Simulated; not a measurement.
# Molecular dynamics of C₂H₂F₆GeO₂ (part 1 of 3)

- system: C₂H₂F₆GeO₂
- method: RKS revPBE-d3bjatm/def2-SVP

The geometry comes from this level: PBE0-D4/def2-TZVP. Figures and captions count atoms from 1; the log counts them from 0 in places.

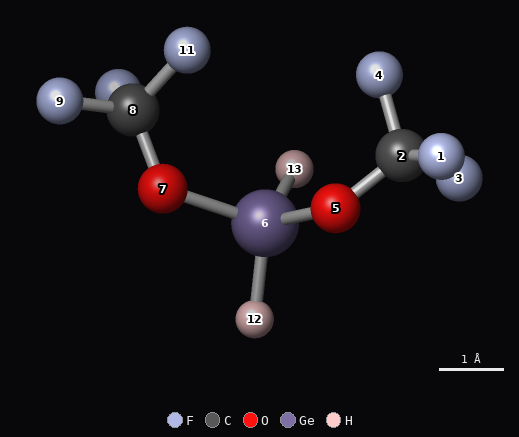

**Figure 1.** The structure as given in the input (ball-and-stick view, seen at a tilt; atoms are numbered from 1 in the order of the input). Sticks mark near contacts. Bond lengths as drawn: C–F 1.32 to 1.35 Å, C–O 1.33 Å, Ge–H 1.52 Å and Ge–O 1.79 to 1.80 Å.

Input file
```yaml
crystal:
  periodic: [false, false, false]
  atoms:
    - {symbol: F, position_ang: [0.970221, 2.054412, -2.445473]}
    - {symbol: C, position_ang: [0.071229, 1.502488, -1.644906]}
    - {symbol: F, position_ang: [-1.146326, 1.727329, -2.175883]}
    - {symbol: F, position_ang: [0.099507, 2.155566, -0.474663]}
    - {symbol: O, position_ang: [0.321353, 0.203925, -1.512887]}
    - {symbol: Ge, position_ang: [-0.666090, -0.884017, -0.480470]}
    - {symbol: O, position_ang: [0.470883, -1.492284, 0.764702]}
    - {symbol: C, position_ang: [0.622887, -0.925113, 1.958930]}
    - {symbol: F, position_ang: [1.618316, -1.509324, 2.608711]}
    - {symbol: F, position_ang: [-0.483724, -1.039524, 2.713435]}
    - {symbol: F, position_ang: [0.892517, 0.385241, 1.873118]}
    - {symbol: H, position_ang: [-0.944313, -2.109489, -1.332354]}
    - {symbol: H, position_ang: [-1.806159, -0.103908, 0.162641]}
basis:
  gaussian: {orbitals: def2-SVP}
hamiltonian: {xc: {name: revPBE}, dispersion: d3bjatm}
md: {timestep: 0.5 fs, n_steps: 50, ensemble: nvt_nose_hoover, temperature: 1500, initial_velocities: maxwell_boltzmann, seed: 894}
```

Machine: 4 CPU threads, shared host.

Launch command:
```bash
dft run in.yaml --threads 4 --pin off --events-out ev --progress --plain --max-ram 66560MiB --backend cuda --devices 0, --max-vram 37GiB
```

Output
```
Functional definition: revPBE
  name "revPBE"
  cite "Zhang & Yang, Phys. Rev. Lett. 80, 890 (1998) doi:10.1103/PhysRevLett.80.890"
  cite "Perdew, Burke & Ernzerhof, Phys. Rev. Lett. 77, 3865 (1996) doi:10.1103/PhysRevLett.77.3865"
  parameter kappa = 1.245
  parameter beta = 0.06672455060314922
  exchange = pbe_x(kappa = kappa, mu = beta*pi^2/3)
  correlation = pbe_c(beta = beta)
1957 factors; their error is unknown
mean field evaluation 1: about -78975.6272 eV, gradient 8.2e1 eV
mean field evaluation 2: about -78946.5503 eV, gradient 1.5e2 eV
mean field evaluation 4: about -78985.6723 eV, gradient 8.7e0 eV
mean field evaluation 8: about -78985.6587 eV, gradient 1.8e-1 eV
mean field evaluation 16: about -78985.6588 eV, gradient 3.9e-5 eV
mean field -78985.65877516 eV, -2902.6694215848 hartree, gradient 3.9e-5 eV, S^2 0.000000; 0 other end points of the search recorded, 0 dependent functions left out
the calculation of the forces begins
reference -78985.65880937 eV, -2902.6694228419 hartree; 58, 58 occupied and 124, 124 virtual orbitals, 1957 factors
md step     0: t =     0.00 fs  T =  1500.0 K  F+E_penalty+E_count = -78986.32762590 eV  E_kin = 2.132790 eV  conserved = -78984.19483591 eV  (28 SCF iters)
these checks for a lower state are left out or cut short: starts, cluster_reference, orbital_swaps, neighbouring_geometries, increment
1957 factors; their error is unknown
mean field -78985.59935605 eV, -2902.6672379727 hartree, gradient 2.6e-5 eV, S^2 0.000000; 0 other end points of the search recorded, 0 dependent functions left out
the calculation of the forces begins
reference -78985.59939031 eV, -2902.6672392319 hartree; 58, 58 occupied and 124, 124 virtual orbitals, 1957 factors
md step     1: t =     0.50 fs  T =  1458.6 K  F+E_penalty+E_count = -78986.26850987 eV  E_kin = 2.073855 eV  conserved = -78984.19465552 eV  (29 SCF iters, 3 dispersion substeps)
[... from here on the SCF iterations and repeated set-up lines of each step are left out, up to the last step ...]
md step     2: t =     1.00 fs  T =  1394.1 K  F+E_penalty+E_count = -78986.17649079 eV  E_kin = 1.982227 eV  conserved = -78984.19426763 eV  (28 SCF iters, 3 dispersion substeps)
md step     3: t =     1.50 fs  T =  1311.1 K  F+E_penalty+E_count = -78986.05797521 eV  E_kin = 1.864257 eV  conserved = -78984.19373150 eV  (29 SCF iters, 3 dispersion substeps)
md step     4: t =     2.00 fs  T =  1215.7 K  F+E_penalty+E_count = -78985.92165206 eV  E_kin = 1.728544 eV  conserved = -78984.19314224 eV  (29 SCF iters, 3 dispersion substeps)
md step     5: t =     2.50 fs  T =  1114.4 K  F+E_penalty+E_count = -78985.77701271 eV  E_kin = 1.584472 eV  conserved = -78984.19261003 eV  (29 SCF iters, 3 dispersion substeps)
md step     6: t =     3.00 fs  T =  1013.2 K  F+E_penalty+E_count = -78985.63269484 eV  E_kin = 1.440599 eV  conserved = -78984.19221620 eV  (29 SCF iters, 3 dispersion substeps)
md step     7: t =     3.50 fs  T =   916.7 K  F+E_penalty+E_count = -78985.49523476 eV  E_kin = 1.303438 eV  conserved = -78984.19198597 eV  (29 SCF iters, 3 dispersion substeps)
md step     8: t =     4.00 fs  T =   827.8 K  F+E_penalty+E_count = -78985.36864156 eV  E_kin = 1.177029 eV  conserved = -78984.19188732 eV  (29 SCF iters, 3 dispersion substeps)
md step     9: t =     4.50 fs  T =   747.9 K  F+E_penalty+E_count = -78985.25482800 eV  E_kin = 1.063353 eV  conserved = -78984.19185281 eV  (30 SCF iters, 3 dispersion substeps)
md step    10: t =     5.00 fs  T =   677.5 K  F+E_penalty+E_count = -78985.15456578 eV  E_kin = 0.963242 eV  conserved = -78984.19181981 eV  (30 SCF iters, 3 dispersion substeps)
md step    11: t =     5.50 fs  T =   617.0 K  F+E_penalty+E_count = -78985.06843511 eV  E_kin = 0.877311 eV  conserved = -78984.19175231 eV  (30 SCF iters, 3 dispersion substeps)
md step    12: t =     6.00 fs  T =   567.2 K  F+E_penalty+E_count = -78984.99738969 eV  E_kin = 0.806513 eV  conserved = -78984.19165162 eV  (31 SCF iters, 3 dispersion substeps)
md step    13: t =     6.50 fs  T =   529.0 K  F+E_penalty+E_count = -78984.94280127 eV  E_kin = 0.752194 eV  conserved = -78984.19154171 eV  (31 SCF iters, 3 dispersion substeps)
md step    14: t =     7.00 fs  T =   503.4 K  F+E_penalty+E_count = -78984.90613071 eV  E_kin = 0.715781 eV  conserved = -78984.19145791 eV  (31 SCF iters, 3 dispersion substeps)
md step    15: t =     7.50 fs  T =   491.1 K  F+E_penalty+E_count = -78984.88844427 eV  E_kin = 0.698317 eV  conserved = -78984.19142717 eV  (30 SCF iters, 3 dispersion substeps)
md step    16: t =     8.00 fs  T =   492.4 K  F+E_penalty+E_count = -78984.89001375 eV  E_kin = 0.700064 eV  conserved = -78984.19146172 eV  (31 SCF iters, 3 dispersion substeps)
md step    17: t =     8.50 fs  T =   506.6 K  F+E_penalty+E_count = -78984.91011771 eV  E_kin = 0.720310 eV  conserved = -78984.19155994 eV  (31 SCF iters, 3 dispersion substeps)
md step    18: t =     9.00 fs  T =   532.7 K  F+E_penalty+E_count = -78984.94705844 eV  E_kin = 0.757380 eV  conserved = -78984.19170509 eV  (31 SCF iters, 3 dispersion substeps)
md step    19: t =     9.50 fs  T =   568.9 K  F+E_penalty+E_count = -78984.99836440 eV  E_kin = 0.808827 eV  conserved = -78984.19188070 eV  (31 SCF iters, 3 dispersion substeps)
md step    20: t =    10.00 fs  T =   613.1 K  F+E_penalty+E_count = -78985.06105993 eV  E_kin = 0.871702 eV  conserved = -78984.19206647 eV  (31 SCF iters, 3 dispersion substeps)
md step    21: t =    10.50 fs  T =   663.1 K  F+E_penalty+E_count = -78985.13195481 eV  E_kin = 0.942836 eV  conserved = -78984.19224916 eV  (31 SCF iters, 3 dispersion substeps)
md step    22: t =    11.00 fs  T =   716.7 K  F+E_penalty+E_count = -78985.20786339 eV  E_kin = 1.019055 eV  conserved = -78984.19242200 eV  (31 SCF iters, 3 dispersion substeps)
md step    23: t =    11.50 fs  T =   771.7 K  F+E_penalty+E_count = -78985.28573079 eV  E_kin = 1.097312 eV  conserved = -78984.19258236 eV  (31 SCF iters, 3 dispersion substeps)
md step    24: t =    12.00 fs  T =   826.2 K  F+E_penalty+E_count = -78985.36266857 eV  E_kin = 1.174715 eV  conserved = -78984.19273472 eV  (31 SCF iters, 3 dispersion substeps)
md step    25: t =    12.50 fs  T =   878.1 K  F+E_penalty+E_count = -78985.43590763 eV  E_kin = 1.248491 eV  conserved = -78984.19288439 eV  (32 SCF iters, 3 dispersion substeps)
md step    26: t =    13.00 fs  T =   925.5 K  F+E_penalty+E_count = -78985.50272560 eV  E_kin = 1.315910 eV  conserved = -78984.19303633 eV  (31 SCF iters, 3 dispersion substeps)
md step    27: t =    13.50 fs  T =   966.5 K  F+E_penalty+E_count = -78985.56039928 eV  E_kin = 1.374246 eV  conserved = -78984.19319124 eV  (31 SCF iters, 3 dispersion substeps)
md step    28: t =    14.00 fs  T =   999.3 K  F+E_penalty+E_count = -78985.60624082 eV  E_kin = 1.420818 eV  conserved = -78984.19333447 eV  (31 SCF iters, 3 dispersion substeps)
md step    29: t =    14.50 fs  T =  1022.0 K  F+E_penalty+E_count = -78985.63780578 eV  E_kin = 1.453192 eV  conserved = -78984.19344818 eV  (31 SCF iters, 3 dispersion substeps)
md step    30: t =    15.00 fs  T =  1033.5 K  F+E_penalty+E_count = -78985.65324961 eV  E_kin = 1.469553 eV  conserved = -78984.19349472 eV  (31 SCF iters, 3 dispersion substeps)
md step    31: t =    15.50 fs  T =  1033.3 K  F+E_penalty+E_count = -78985.65187104 eV  E_kin = 1.469226 eV  conserved = -78984.19343414 eV  (31 SCF iters, 3 dispersion substeps)
md step    32: t =    16.00 fs  T =  1022.1 K  F+E_penalty+E_count = -78985.63469779 eV  E_kin = 1.453262 eV  conserved = -78984.19323503 eV  (31 SCF iters, 3 dispersion substeps)
md step    33: t =    16.50 fs  T =  1002.1 K  F+E_penalty+E_count = -78985.60491943 eV  E_kin = 1.424844 eV  conserved = -78984.19289310 eV  (32 SCF iters, 3 dispersion substeps)
md step    34: t =    17.00 fs  T =   977.1 K  F+E_penalty+E_count = -78985.56788281 eV  E_kin = 1.389270 eV  conserved = -78984.19245022 eV  (31 SCF iters, 3 dispersion substeps)
md step    35: t =    17.50 fs  T =   951.8 K  F+E_penalty+E_count = -78985.53040173 eV  E_kin = 1.353260 eV  conserved = -78984.19199763 eV  (31 SCF iters, 3 dispersion substeps)
md step    36: t =    18.00 fs  T =   930.9 K  F+E_penalty+E_count = -78985.49935608 eV  E_kin = 1.323577 eV  conserved = -78984.19165355 eV  (32 SCF iters, 3 dispersion substeps)
md step    37: t =    18.50 fs  T =   918.0 K  F+E_penalty+E_count = -78985.47990882 eV  E_kin = 1.305288 eV  conserved = -78984.19152229 eV  (31 SCF iters, 3 dispersion substeps)
md step    38: t =    19.00 fs  T =   914.5 K  F+E_penalty+E_count = -78985.47396522 eV  E_kin = 1.300263 eV  conserved = -78984.19164765 eV  (32 SCF iters, 3 dispersion substeps)
md step    39: t =    19.50 fs  T =   918.9 K  F+E_penalty+E_count = -78985.47954255 eV  E_kin = 1.306569 eV  conserved = -78984.19198962 eV  (31 SCF iters, 3 dispersion substeps)
md step    40: t =    20.00 fs  T =   927.7 K  F+E_penalty+E_count = -78985.49137131 eV  E_kin = 1.319052 eV  conserved = -78984.19244033 eV  (31 SCF iters, 3 dispersion substeps)
md step    41: t =    20.50 fs  T =   936.0 K  F+E_penalty+E_count = -78985.50249286 eV  E_kin = 1.330883 eV  conserved = -78984.19287260 eV  (32 SCF iters, 3 dispersion substeps)
md step    42: t =    21.00 fs  T =   939.2 K  F+E_penalty+E_count = -78985.50618570 eV  E_kin = 1.335441 eV  conserved = -78984.19318188 eV  (32 SCF iters, 3 dispersion substeps)
md step    43: t =    21.50 fs  T =   933.9 K  F+E_penalty+E_count = -78985.49754586 eV  E_kin = 1.327866 eV  conserved = -78984.19331648 eV  (32 SCF iters, 3 dispersion substeps)
md step    44: t =    22.00 fs  T =   918.4 K  F+E_penalty+E_count = -78985.47430178 eV  E_kin = 1.305873 eV  conserved = -78984.19327758 eV  (32 SCF iters, 3 dispersion substeps)
md step    45: t =    22.50 fs  T =   893.1 K  F+E_penalty+E_count = -78985.43683942 eV  E_kin = 1.269796 eV  conserved = -78984.19310399 eV  (32 SCF iters, 3 dispersion substeps)
md step    46: t =    23.00 fs  T =   859.5 K  F+E_penalty+E_count = -78985.38766445 eV  E_kin = 1.222076 eV  conserved = -78984.19284722 eV  (32 SCF iters, 3 dispersion substeps)
md step    47: t =    23.50 fs  T =   820.4 K  F+E_penalty+E_count = -78985.33062903 eV  E_kin = 1.166505 eV  conserved = -78984.19255826 eV  (31 SCF iters, 3 dispersion substeps)
md step    48: t =    24.00 fs  T =   778.9 K  F+E_penalty+E_count = -78985.27016178 eV  E_kin = 1.107466 eV  conserved = -78984.19227699 eV  (32 SCF iters, 3 dispersion substeps)
md step    49: t =    24.50 fs  T =   738.0 K  F+E_penalty+E_count = -78985.21064364 eV  E_kin = 1.049312 eV  conserved = -78984.19202707 eV  (32 SCF iters, 3 dispersion substeps)
these checks for a lower state are left out or cut short: starts, cluster_reference, orbital_swaps, neighbouring_geometries, increment
1957 factors; their error is unknown
mean field -78984.51433818 eV, -2902.6273643013 hartree, gradient 1.4e-5 eV, S^2 0.000000; 0 other end points of the search recorded, 0 dependent functions left out
the calculation of the forces begins
reference -78984.51437186 eV, -2902.6273655390 hartree; 58, 58 occupied and 124, 124 virtual orbitals, 1957 factors
1957 factors; their error is unknown
mean field evaluation 416: about -78984.3615 eV, gradient 1.3e1 eV
mean field -78984.51433818 eV, -2902.6273643013 hartree, gradient 1.4e-5 eV, S^2 0.000000; 1 other end points of the search recorded, 0 dependent functions left out
the calculation of the forces begins
reference -78984.51437186 eV, -2902.6273655390 hartree; 58, 58 occupied and 124, 124 virtual orbitals, 1957 factors
md step    50: t =    25.00 fs  T =   700.4 K  F+E_penalty+E_count = -78985.15598322 eV  E_kin = 0.995937 eV  conserved = -78984.19182534 eV  (33 SCF iters, 3 dispersion substeps)
```

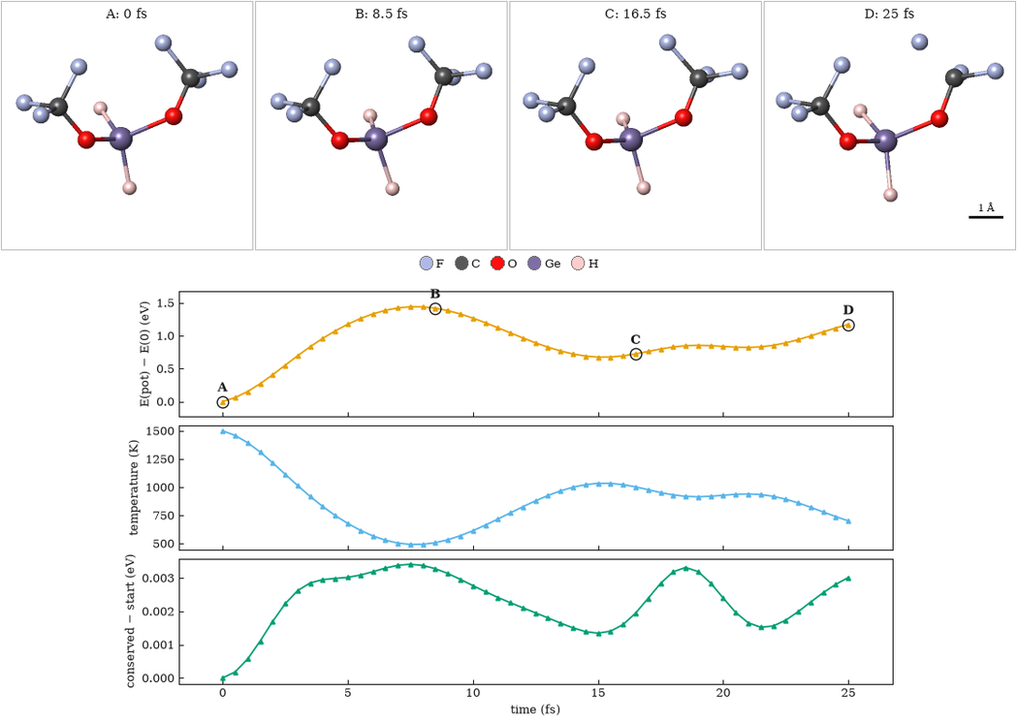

**Figure 2.** Frames of the molecular dynamics (ball-and-stick, seen at a tilt) above the curves, on which the letters mark them. The trajectory kept here has 51 frames over 25 fs. The temperature starts at 1500 K, ranges from 491 to 1500 K and averages 921 K over the second half. The potential energy ends 1.172 eV above its first value. The conserved quantity stays within 0.0034 eV. After an unweighted best fit of the last frame on the first, the root-mean-square displacement is 0.18 Å, and H12 has moved furthest (0.37 Å).

```
Total energy: -78985.15601690 eV, -2902.6509455594 hartree
Atom 0 at     0.979714     2.031887    -2.573159 Å, force    -1.222544    -0.065752     1.687724 eV/Å
Atom 1 at     0.079169     1.510394    -1.684749 Å, force    -0.637392     0.794478     0.827815 eV/Å
Atom 2 at    -1.257469     1.930000    -2.124610 Å, force     2.727549    -1.237108     0.907140 eV/Å
Atom 3 at     0.166583     2.097790    -0.282390 Å, force     0.073190    -1.089171    -3.525995 eV/Å
Atom 4 at     0.317278     0.160088    -1.630759 Å, force    -0.851148     2.011757    -0.261525 eV/Å
Atom 5 at    -0.675259    -0.923881    -0.561764 Å, force    -0.265552    -1.536560     1.380941 eV/Å
Atom 6 at     0.488918    -1.549320     0.786054 Å, force     0.087889     1.353907     1.788919 eV/Å
Atom 7 at     0.647483    -0.907240     2.003275 Å, force    -0.302667    -0.534999     0.849325 eV/Å
Atom 8 at     1.687415    -1.515403     2.767183 Å, force    -1.921513     1.168658    -1.669037 eV/Å
Atom 9 at    -0.539001    -0.976692     2.816614 Å, force     1.738103    -0.112855    -1.309152 eV/Å
Atom 10 at     0.902337     0.446256     1.879669 Å, force     0.067609    -1.393886     0.101451 eV/Å
Atom 11 at    -0.532154    -2.393788    -1.250150 Å, force    -0.635145     1.327967     0.140393 eV/Å
Atom 12 at    -1.960861    -0.179390     0.177614 Å, force     1.141622    -0.686434    -0.917999 eV/Å
Dipole moment:    -0.506693    -0.316338    -0.468581 e Å
```

Trajectory as extended XYZ (Å, eV, eV/Å), 35 of the 51 frames kept, from step=0 to step=50
```
13
Properties=species:S:1:pos:R:3:forces:R:3 step=0 time_fs=0.0 energy=-78986.32763 temperature=1500.0
F     0.9702    2.0544   -2.4455    0.8024   0.4000  -0.6776
C     0.0712    1.5025   -1.6449   -0.0046   0.2016  -0.0893
F    -1.1463    1.7273   -2.1759   -1.0208   0.1027  -0.4368
F     0.0995    2.1556   -0.4747    0.0450   0.4905   1.0390
O     0.3214    0.2039   -1.5129    0.5758  -0.6523  -0.3228
Ge   -0.6661   -0.8840   -0.4805   -0.5985  -0.1923  -0.0990
O     0.4709   -1.4923    0.7647    0.3020  -0.7391  -0.4916
C     0.6229   -0.9251    1.9589    0.0408   0.0221   0.2165
F     1.6183   -1.5093    2.6087    0.8597  -0.5353   0.4832
F    -0.4837   -1.0395    2.7134   -0.9514  -0.1283   0.5599
F     0.8925    0.3852    1.8731    0.2289   1.1140  -0.1495
H    -0.9443   -2.1095   -1.3324   -0.0643  -0.2179  -0.1484
H    -1.8062   -0.1039    0.1626   -0.2149   0.1343   0.1165
13
Properties=species:S:1:pos:R:3:forces:R:3 step=1 time_fs=0.5 energy=-78986.26851 temperature=1458.6
F     0.9647    2.0515   -2.4472    0.9319   0.4896  -0.6853
C     0.0664    1.5074   -1.6399    0.3475  -0.2009  -0.3241
F    -1.1369    1.7301   -2.1713   -1.5403   0.2044  -0.6063
F     0.0987    2.1510   -0.4773    0.0887   0.7112   1.4057
O     0.3174    0.2045   -1.5149    0.6004  -0.6325  -0.2788
Ge   -0.6658   -0.8842   -0.4820   -0.2641  -0.0864  -0.0128
O     0.4744   -1.4937    0.7672    0.1712  -0.7186  -0.5624
C     0.6253   -0.9286    1.9654   -0.1547   0.2559  -0.1836
F     1.6143   -1.5060    2.6085    1.1848  -0.7400   0.7173
F    -0.4805   -1.0368    2.7135   -1.1191  -0.1853   0.6819
F     0.8917    0.3834    1.8741    0.2603   1.1726  -0.1453
H    -0.9481   -2.0822   -1.3384   -0.0944  -0.5528  -0.3214
H    -1.8146   -0.1101    0.1145   -0.4121   0.2829   0.3151
```

The run behind this (13 atoms in its input) took 49 s (wall time) on one NVIDIA H100 GPU, with 4 threads of AMD EPYC 7R13. The machine and GPU were shared with other jobs. The program was a development build.
